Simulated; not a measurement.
# Band structure of MoS₂ by LDA, PBEsol and r²SCAN

A single layer of MoS₂ with a hexagonal cell, 3.1 Å from its lowest to its highest nuclei, a = 3.141 Å in the plane. The same cell and path were run with LDA, PBEsol and r²SCAN. Each set has its zero at its own valence-band top.

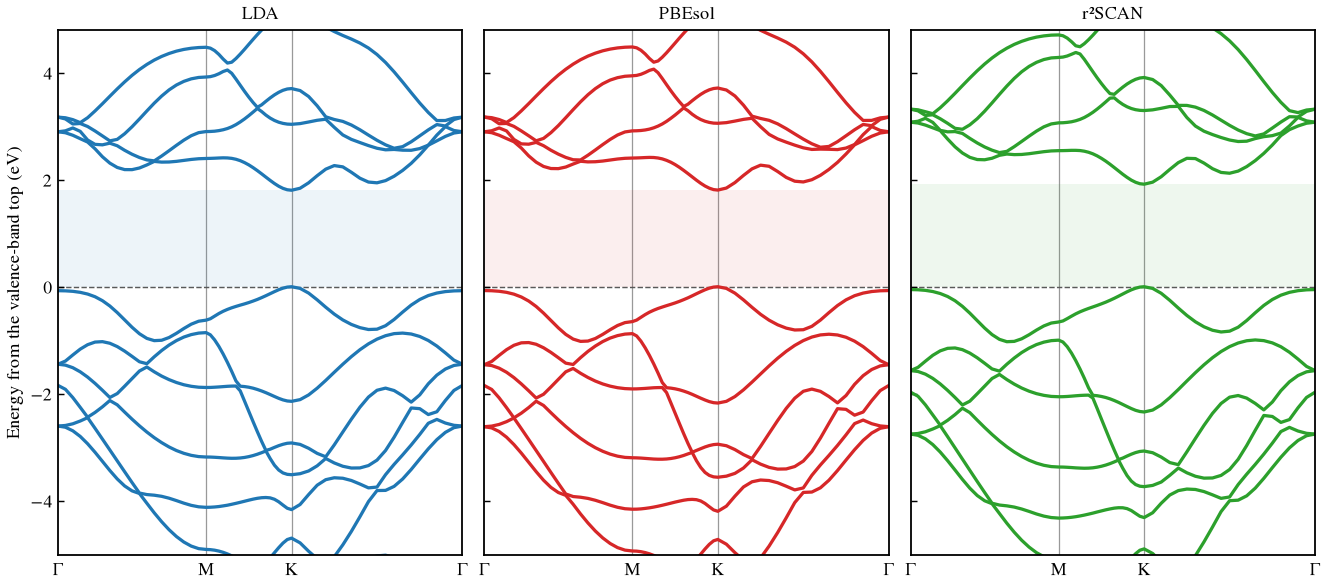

| functional | gap on the path (eV) | smallest vertical gap (eV) | valence top | conduction bottom |
| --- | --- | --- | --- | --- |
| LDA | 1.80 | 1.80 | K | K |
| PBEsol | 1.81 | 1.81 | K | K |
| r²SCAN | 1.92 | 1.92 | K | K |

r²SCAN gives the widest gap on this path, 1.92 eV, and LDA the narrowest, 1.80 eV: 0.12 eV apart. Both band edges stay at the same points. The run leaves out spin–orbit coupling, which splits some of these bands by up to a few tenths of an eV.

Unless a measurement is named, the values are calculated.

What the underlying runs cost (SCF, optical response and bands, MoS2, 3 atoms, k-mesh 10×10×1, dense mesh 21×21×1), all on 4 threads of Arm Neoverse V2, shared host:

| level | cutoff | wall time |
| --- | --- | --- |
| PBEsol | 420 eV | 22 s |
| LDA | 420 eV | 22 s |
| r2SCAN | 500 eV | 43 s |
